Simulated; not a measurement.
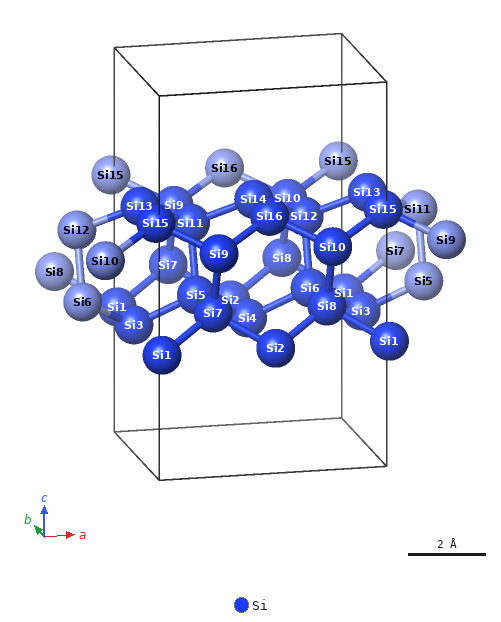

Fig. 1: The input geometry (ball-and-stick view of the cell of the calculation, with the vacuum cut short, seen slightly off an axis; neighbours outside the cell are drawn fainter; atoms are numbered from 1 in the order of the input). An atom can appear more than once, as a periodic image. Near neighbours in the periodic cell (some may lie outside the picture): Si has 3 Si at 1.78 to 1.89 Å; Si has 4 Si at 1.83 to 1.89 Å.

## Si: single-point calculation

- system: Si (slab, 16 atoms in the cell)
- method: DFT, PBE, dispersion d3bj, plane waves, PAW, PAW set soft_1, no spin polarisation

The structure derives from a Materials Project entry. Some settings of this run were made unusual or wrong on purpose. Figures and captions count atoms from 1; the log counts them from 0 in places.

**Input file**
```yaml
crystal:
  lattice:
    - [6.10482723, 0.0, 0.0]
    - [0.0, 5.05034863, 0.0]
    - [0.0, 0.0, 18.42549691]
  atoms:
    - { symbol: Si, position: [0.0, 0.9369021389, 0.1736723854] }
    - { symbol: Si, position: [0.5, 0.9369021389, 0.1736723854] }
    - { symbol: Si, position: [0.0, 0.5630978611, 0.1736723854] }
    - { symbol: Si, position: [0.5, 0.5630978611, 0.1736723854] }
    - { symbol: Si, position: [0.25, 0.4369021389, 0.2214950258] }
    - { symbol: Si, position: [0.75, 0.4369021389, 0.2214950258] }
    - { symbol: Si, position: [0.25, 0.0630978611, 0.2214950258] }
    - { symbol: Si, position: [0.75, 0.0630978611, 0.2214950258] }
    - { symbol: Si, position: [0.25, 0.9332664455, 0.3177235001] }
    - { symbol: Si, position: [0.75, 0.9332664455, 0.3177235001] }
    - { symbol: Si, position: [0.25, 0.5667335545, 0.3177235001] }
    - { symbol: Si, position: [0.75, 0.5667335545, 0.3177235001] }
    - { symbol: Si, position: [0.0, 0.4266292811, 0.3574121741] }
    - { symbol: Si, position: [0.5, 0.4266292811, 0.3574121741] }
    - { symbol: Si, position: [0.0, 0.0733707189, 0.3574121741] }
    - { symbol: Si, position: [0.5, 0.0733707189, 0.3574121741] }
basis:
  ecutwfc: 420
kpoints:
  mp_grid: { grid: [4, 4, 1] }
hamiltonian:
  xc: pbe
  pseudopotentials: { kind: paw, paw: { folder: soft_1 } }
  dispersion: d3bj
scf:
  occupations: { method: gaussian, width: 0.05 }
  max_iter: 50
output:
  forces: true
  eigenvalues: true
efield:
  axis: 3
  dipole_correction: true
  ramp_width: 0.04
```

Hardware: 1 thread of Arm Neoverse N1, 24 GiB of memory available, shared host.

Run as:
```bash
dft run input.yaml --threads 1 --pin off --max-ram 3072MiB --backend cpu --events-out ev --progress --plain --runs-dir out
```

**Output**
```
Engine: dft, aarch64-unknown-linux-gnu
Pseudopotentials: kind: paw
Pseudopotential: Si, paw, valence charge 4, recommended cutoff 420 eV (normal), [file]
Functional definition: PBE
  parameter kappa = 0.804
  parameter beta = 0.06672455060314922
  exchange = pbe_x(kappa = kappa, mu = beta*pi^2/3)
  correlation = pbe_c(beta = beta)
Crystal: 16 atoms, lattice volume = 568.086 Å³
Basis set: ecut = 420 eV, 11105 PW (Γ), exchange–correlation on 90×72×250 points (8 copies of the dense FFT grid, shifted against one another)
Bands: 48, of which v1, the nominal top of the filled ones, is band 32 counted from 1 (31 counted from 0)
Symmetry: 8 space group operations
Space group: Pmm2 (ITA 25), of the structure as read, at distance tolerance 8.3e-5 Å
k-points: 9 of 16
Non-local potential: Si, projectors of the file, l = 0: 2, l = 1: 2, l = 2: 1
PAW form: soft (Blöchl's): semilocal exchange-correlation on the pseudo side does not see the compensation charge
PAW one-centre angular grid: Si, 110 points (default); XC on 64 Gauss nodes
Initial density: superposition of atomic densities (neutral atoms: chi_scale 0, normalization atom)
Initial wavefunctions: pseudopotential atomic-orbital guess
Functional: x = pbe(κ = 0.804, μ = 0.2195149727645171), c = pbe(β = 0.06672455060314922)
SCF iter   1: F=—  HF=-10123.106847 eV  |F-HF|=—  |Δ(HF+E_count)|=         —  Δρ=5.92e-2  dr2=4.45e1  ethr=3.10e-3  p=-0.000 e·Å  D=-1.41e-7 V/Å  ΔV_dip=0.00 eV  dr2_dipole=8.60e-2  V_vac-E_F(+/−)=8.80/8.80 eV  ⟨swp⟩=14.3  Hψ=3659  notcnv=0  defer=9
efield: sawtooth ramp at fractional position 0.7455 (placed from the atoms, in the widest stretch of the axis that holds none; the zero of the levels goes with the place), width 0.0400; the density the first Hamiltonian is built on has a dipole p = -0.000 e·Å; the dipole correction subtracts the counter field D = -1.41e-7 V/Å, which shifts the + side's vacuum level by +0.00 eV against the − side's; the planar-averaged density in the ramp window peaks in size at 1.7e-7 e/Å³
preconditioner: auto → LDOS  [insulator: Δε(μ)=0.070 eV  Ē_g=10.036 eV  σ=0.050 eV  W_gap=0.68  n_scr=66 (ndim 8)  ℏωp=12.5 eV  f_vac=0.557  D(μ)=1.79/eV (n_scr^D=4)  ε∞_Penn≈2.5  β→1.0]
SCF iter   2: F=—  HF=-10131.130265 eV  |F-HF|=—  |Δ(HF+E_count)|=    8.02e0  Δρ=5.84e-2  dr2=1.62e2  ethr=3.10e-3  p=0.132 e·Å  D=4.19e-2 V/Å  ΔV_dip=-0.77 eV  dr2_dipole=2.44e0  V_vac-E_F(+/−)=-0.12/0.65 eV  ⟨swp⟩=15.4  Hψ=3580  notcnv=0  defer=84  recentre
SCF iter   3: F=—  HF=-10111.488738 eV  |F-HF|=—  |Δ(HF+E_count)|=    1.96e1  Δρ=2.24e-2  dr2=8.94e0  ethr=3.10e-3  p=0.007 e·Å  D=2.27e-3 V/Å  ΔV_dip=-0.04 eV  dr2_dipole=1.31e-2  V_vac-E_F(+/−)=6.59/6.64 eV  ⟨swp⟩=9.3  Hψ=2356  notcnv=0  defer=91
SCF iter   4: F=—  HF=-10109.304886 eV  |F-HF|=—  |Δ(HF+E_count)|=    2.18e0  Δρ=3.07e-3  dr2=8.80e-2  ethr=3.10e-3  p=-0.050 e·Å  D=-1.58e-2 V/Å  ΔV_dip=0.29 eV  dr2_dipole=4.54e-5  V_vac-E_F(+/−)=5.03/4.74 eV  ⟨swp⟩=6.0  Hψ=1260  notcnv=0  defer=91
SCF iter   5: F=—  HF=-10109.297648 eV  |F-HF|=—  |Δ(HF+E_count)|=   7.24e-3  Δρ=9.80e-4  dr2=8.46e-3  ethr=1.37e-4  p=0.038 e·Å  D=1.20e-2 V/Å  ΔV_dip=-0.22 eV  dr2_dipole=7.18e-4  V_vac-E_F(+/−)=4.20/4.42 eV  ⟨swp⟩=5.7  Hψ=1039  notcnv=0  defer=96
SCF iter   6: F=—  HF=-10109.296792 eV  |F-HF|=—  |Δ(HF+E_count)|=   8.56e-4  Δρ=3.68e-4  dr2=2.59e-3  ethr=1.32e-5  p=0.030 e·Å  D=9.66e-3 V/Å  ΔV_dip=-0.18 eV  dr2_dipole=1.21e-4  V_vac-E_F(+/−)=4.14/4.32 eV  ⟨swp⟩=2.8  Hψ=742  notcnv=0  defer=94
SCF iter   7: F=—  HF=-10109.296402 eV  |F-HF|=—  |Δ(HF+E_count)|=   3.89e-4  Δρ=1.41e-4  dr2=2.92e-4  ethr=4.04e-6  p=0.027 e·Å  D=8.51e-3 V/Å  ΔV_dip=-0.16 eV  dr2_dipole=4.37e-10  V_vac-E_F(+/−)=4.18/4.34 eV  ⟨swp⟩=3.2  Hψ=754  notcnv=0  defer=94
SCF iter   8: F=—  HF=-10109.296405 eV  |F-HF|=—  |Δ(HF+E_count)|=   2.41e-6  Δρ=4.78e-5  dr2=3.75e-5  ethr=4.57e-7  p=0.024 e·Å  D=7.68e-3 V/Å  ΔV_dip=-0.14 eV  dr2_dipole=3.27e-7  V_vac-E_F(+/−)=4.19/4.34 eV  ⟨swp⟩=2.7  Hψ=678  notcnv=0  defer=94
SCF iter   9: F=—  HF=-10109.296115 eV  |F-HF|=—  |Δ(HF+E_count)|=   2.90e-4  Δρ=1.50e-5  dr2=5.62e-6  ethr=5.86e-8  p=0.023 e·Å  D=7.23e-3 V/Å  ΔV_dip=-0.13 eV  dr2_dipole=5.42e-7  V_vac-E_F(+/−)=4.20/4.33 eV  ⟨swp⟩=2.9  Hψ=761  notcnv=0  defer=94
SCF iter  10: F=—  HF=-10109.296115 eV  |F-HF|=—  |Δ(HF+E_count)|=   1.12e-7  Δρ=5.35e-6  dr2=3.39e-7  ethr=8.78e-9  p=0.023 e·Å  D=7.21e-3 V/Å  ΔV_dip=-0.13 eV  dr2_dipole=2.18e-8  V_vac-E_F(+/−)=4.20/4.33 eV  ⟨swp⟩=2.7  Hψ=682  notcnv=0  defer=94
SCF iter  11: F=-10109.296115 eV  HF=-10109.296115 eV  |F-HF|=8.90e-8  |Δ(HF+E_count)|=   2.91e-7  Δρ=1.76e-6  dr2=3.91e-8  ethr=1.56e-10  p=0.023 e·Å  D=7.21e-3 V/Å  ΔV_dip=-0.13 eV  dr2_dipole=2.82e-9  V_vac-E_F(+/−)=4.20/4.33 eV  ⟨swp⟩=30.9  Hψ=4479  notcnv=0
SCF 1 converged in 11 iterations: F = -10109.296115 eV  dr2 = 3.91e-8
  greatest PAW one-centre occupation: 0.779 electrons in one spin orbital (limit 2), on the Si atom at site 11 (counted from 0), in its partial waves of l = 0
```

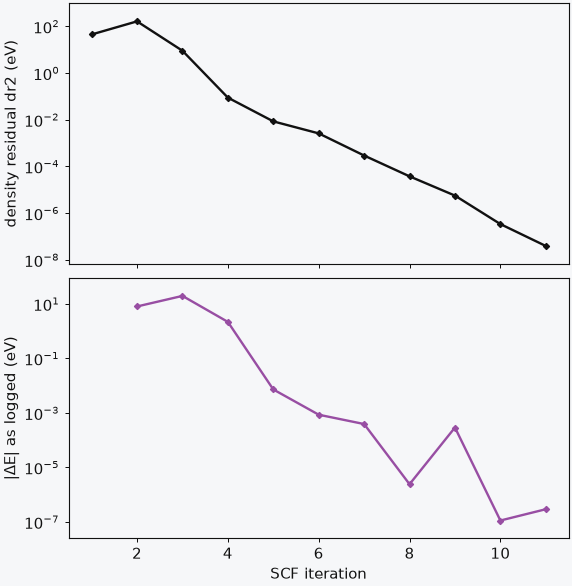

Fig. 2: Convergence of the self-consistent field: density residual dr2 and size of the energy change against the SCF iteration. The residual comes down, with one marked jump up, by a factor of about 4, at step 2.

```
SCF converged after 11 iterations
Free energy (F): -10109.296115 eV
Harris-Foulkes:  -10109.296115 eV  (|F-HF|=8.90e-8)
Internal energy: -10109.291837 eV  (E = F + TS)
E sigma→0 (E₀):  -10109.293976 eV
Entropy (-TS):   -0.004279 eV (-0.267 meV/atom)
Fermi energy:    1.338510 eV
Dipole field:    D = 0.007171 V/Å  (p = 0.022512 e·Å, saw-weighted, corrected)
Work function:   Φ+ = 4.1998 eV   Φ− = 4.3318 eV
Levels:          The Fermi level and band energies are counted from a zero that moves with the ramp; work functions are not
--- Per-component energies (eV) ---
  E_band       = -326.765386
  E_kinetic    = 850.623940
  E_local      = -19565.352645  (includes V_loc(G=0)·N_el)
  E_nonlocal   = 485.729553
  E_hartree    = 9407.028266
  E_xc         = -991.325956
  E_vxc        = -873.650612  (∫ρ·V_xc dr)
  E_paw        = -8204.603765  (= ΣΔE_a)
  E_vpaw       = -38.147563  (= ΣTr[D̂ρ^β])
  E_aug_tail   = 0.000672  (compensation charges beyond the density's cutoff)
  E_efield     = 0.000081  (sawtooth field / dipole correction)
  E_vefield    = -0.017033  (∫n·V_field dr)
  E_ewald      = 7914.747778
  E_disp       = -6.139760  (pairwise vdW)
  E_smearing   = -0.004279  (= −TS)
  E_closure    = 0.000000  (closes the sum)
  Σ components = -10109.296115   (vs F -10109.296115, Δ=0.00e0)
--- Forces (eV/Å), atoms counted from 1 ---
  atom   1  Si     0.00000000     1.74918366   -10.04812575
  atom   2  Si     0.00000000     1.74918366   -10.04812575
  atom   3  Si     0.00000000    -1.74918366   -10.04812575
  atom   4  Si     0.00000000    -1.74918366   -10.04812575
  atom   5  Si     0.00000000    -0.60356000    -0.34991463
  atom   6  Si     0.00000000    -0.60356000    -0.34991463
  atom   7  Si     0.00000000     0.60356000    -0.34991463
  atom   8  Si     0.00000000     0.60356000    -0.34991463
  atom   9  Si     0.00000000    -1.46161050     0.24632352
  atom  10  Si     0.00000000    -1.46161050     0.24632352
  atom  11  Si     0.00000000     1.46161050     0.24632352
  atom  12  Si     0.00000000     1.46161050     0.24632352
  atom  13  Si    -0.00000000     4.82361227    10.15179768
  atom  14  Si    -0.00000000     4.82361227    10.15179768
  atom  15  Si    -0.00000000    -4.82361227    10.15179768
  atom  16  Si    -0.00000000    -4.82361227    10.15179768
  max |Σ_I F_I| component: 3.23e-4 eV/Å
--- Band table (eV; the first three rows and the last of 9) ---
  k-point 0: bands = ["-15.1749", "-12.6780", "-12.0160", "-10.9195", "-10.5501", "-9.2404", "-8.8803", "-8.8706", "-7.8965", "-7.8921", "-7.4099", "-6.5232", "-6.1544", "-6.0036", "-4.6127", "-4.5270", "-4.3883", "-4.3873", "-4.2327", "-3.0172", "-2.9525", "-2.8261", "-2.2174", "-2.0070", "-0.9331", "-0.6623", "-0.4596", "-0.2379", "0.2854", "0.9582", "1.7507", "1.7883", "2.1256", "2.1801", "2.5736", "2.6850", "3.1397", "3.8944", "3.9374", "4.4581", "4.5149", "4.6465", "4.8100", "5.0185", "5.1108", "5.2548", "5.5914", "5.6354"]
  k-point 1: bands = ["-14.8338", "-12.3944", "-12.1120", "-11.6821", "-10.6099", "-9.7362", "-9.1402", "-9.0538", "-8.4592", "-7.7646", "-7.0919", "-6.7125", "-6.2450", "-6.0285", "-4.5621", "-4.2976", "-3.8988", "-3.8797", "-3.1600", "-2.8866", "-2.0504", "-1.9427", "-1.6812", "-1.2459", "-0.8334", "-0.4258", "-0.2551", "-0.2108", "0.0421", "0.1150", "0.7083", "1.1691", "1.2950", "1.7570", "2.5462", "3.1512", "3.1938", "3.3700", "3.6658", "4.1517", "4.2188", "4.5157", "4.8779", "5.1987", "5.3311", "5.3982", "5.5720", "5.6710"]
  k-point 2: bands = ["-13.9034", "-13.7317", "-11.3716", "-11.2930", "-10.7219", "-10.6636", "-9.8725", "-9.5421", "-7.7168", "-7.6742", "-7.6315", "-7.4764", "-6.1807", "-6.0919", "-3.4124", "-3.3990", "-3.0205", "-3.0113", "-2.3947", "-2.2498", "-1.5037", "-1.4246", "-1.3133", "-1.2226", "-1.0419", "-1.0218", "-0.9949", "-0.8371", "0.1750", "0.5662", "0.6251", "0.7195", "1.6909", "1.8315", "1.9270", "2.0602", "3.2018", "3.3853", "3.5035", "3.6580", "3.6693", "3.8240", "4.4710", "4.6096", "4.7288", "4.7618", "5.4493", "5.6883"]
  k-point 8: bands = ["-12.9881", "-12.9881", "-12.8218", "-12.8218", "-10.4730", "-10.4730", "-10.3907", "-10.3907", "-6.1937", "-6.1937", "-6.0357", "-6.0357", "-4.7304", "-4.7304", "-4.6729", "-4.6729", "-3.6220", "-3.6220", "-3.4780", "-3.4780", "-2.4702", "-2.4702", "-2.4125", "-2.4125", "-0.9835", "-0.9835", "-0.8554", "-0.8554", "-0.2071", "-0.2071", "0.0135", "0.0135", "1.6571", "1.6571", "1.9909", "1.9909", "4.7614", "4.7614", "4.8688", "4.8688", "5.2998", "5.2998", "5.4627", "5.4627", "6.0002", "6.0002", "6.3063", "6.3063"]
```

**Outcome**

```json
{"quantity": "outcome", "value": "converged"}
{"quantity": "electrons treated", "value": "64"}
{"quantity": "free energy", "value": "−10109.2961 eV"}
{"quantity": "Fermi energy", "value": "1.339 eV"}
{"quantity": "gap on the k-point mesh", "value": "none (metallic)"}
{"quantity": "largest force (length of the vector)", "value": "11.239 eV/Å"}
{"quantity": "wall time", "value": "58 s"}
{"quantity": "peak memory", "value": "0.6 GiB"}
```

**Diagnosis**

A setting was made wrong on purpose: a lattice far too small (`crystal.lattice`). The atoms are squeezed together and the pressure is enormous. The program still converged, but the numbers can't be taken as results for the intended system.
